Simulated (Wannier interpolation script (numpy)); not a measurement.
# Spin Hall conductivity of NbH

NbH (space group I4/mmm, No. 139), with a = 3.214 Å and c = 3.969 Å. The sum runs over 132 × 132 × 132 k-points of a Wannier model, built from a PBE run with spin–orbit coupling in Quantum ESPRESSO on 6 × 6 × 6 points, with Fermi occupations at 100 K. σ^z_xy is the flow along x of spin along z, driven by a field along y. Values are in (ħ/e) S/cm and double in the other common unit, ħ/2e. Here x lies along a and z along c.

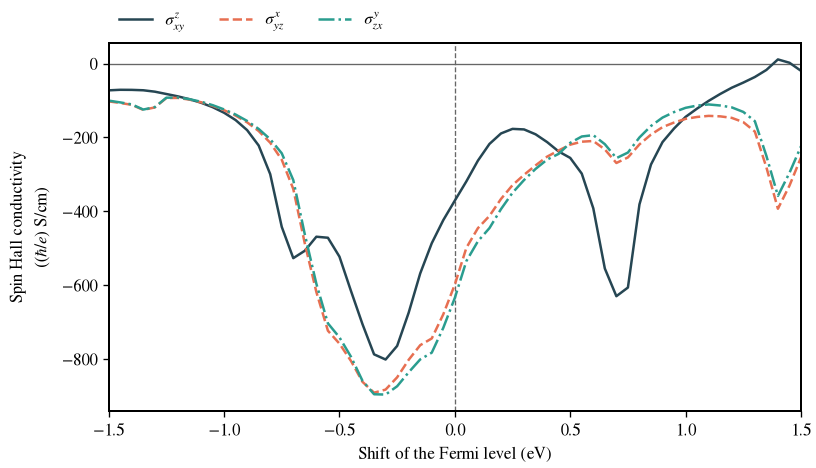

At the Fermi level the component σ^z_xy is −371 (ħ/e) S/cm. A shift by up to 0.1 eV either way takes it anywhere between −486 and −263 (ħ/e) S/cm. σ^z_xy lies farthest from zero at −0.30 eV, with −801 (ħ/e) S/cm. Other potentials or Wannier functions can move such values by a tenth or more. Small kinks in the curve can come from the finite mesh. The other components shown are σ^x_yz = −598 and σ^y_zx = −634 (ħ/e) S/cm at the Fermi level, so the response depends on how spin and current lie to the crystal axes. The shift moves the filling alone; the bands stay those of the pure crystal. Only the intrinsic part is computed, which comes from the bands of the perfect crystal; scattering at impurities adds to it in experiment. The run says nothing on whether this crystal structure is the stable one.

Measured cost of this study's runs, whether or not they are used above (PBE, spin-orbit, NbH, 2 atoms, cutoff 1142.9 eV), on shared hosts:

| program | run | k-mesh | hardware | wall time |
| --- | --- | --- | --- | --- |
| Quantum ESPRESSO's pw.x | SCF | 9×9×9 | 4 MPI ranks of Arm Neoverse V2 | 34 s |
| Quantum ESPRESSO's pw.x | states at fixed density | 6×6×6 | 4 MPI ranks of Arm Neoverse V2 | 1.9 min |
| Wannier interpolation script | sums over meshes up to 132×132×132 | 6×6×6 | 4 threads of Arm Neoverse V2 | 61 s |

Each time is that of one step. Some steps read the files of earlier runs, which need not all be listed here.
